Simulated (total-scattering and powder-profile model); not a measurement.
# How small crystallites broaden the lines of CuAu

CuAu, tetragonal, space group P4/mmm (No. 123); a = 2.811 Å and c = 3.685 Å. The lines were simulated for Cu Kα₁ and Kα₂ radiation with everything equal but the crystallites: large ones, ones of 30 nm and 20 nm, and ones with a microstrain of 0.4 %. The left panel shows the shape that the simulation gives one line, without its neighbours; the right one shows the widths of all lines. All widths are those of the Kα₁ line alone; the Kα₂ line beside it widens the peak that is measured.

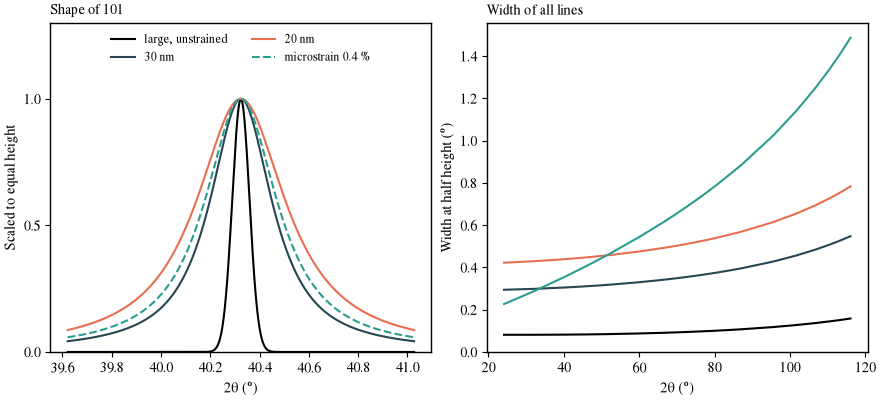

(101) at 40.3° is 0.082° wide for large, unstrained crystallites, which is the instrument's share, and 0.439° for crystallites of 20 nm. Scherrer's formula D = 0.9λ/(β cos θ), with the difference of 0.357° as β, gives 24 nm against the 20 nm put in; the two widths don't simply add, since the instrument's part is Gaussian and that of the size Lorentzian. Microstrain, a spread of the lattice constants, broadens lines by 4ε tan θ and so acts most at high angles (0.227° to 1.487° wide over this range at 0.4 %), while the size broadens them by 1/cos θ, nearly evenly at low angles. That difference tells the two apart.
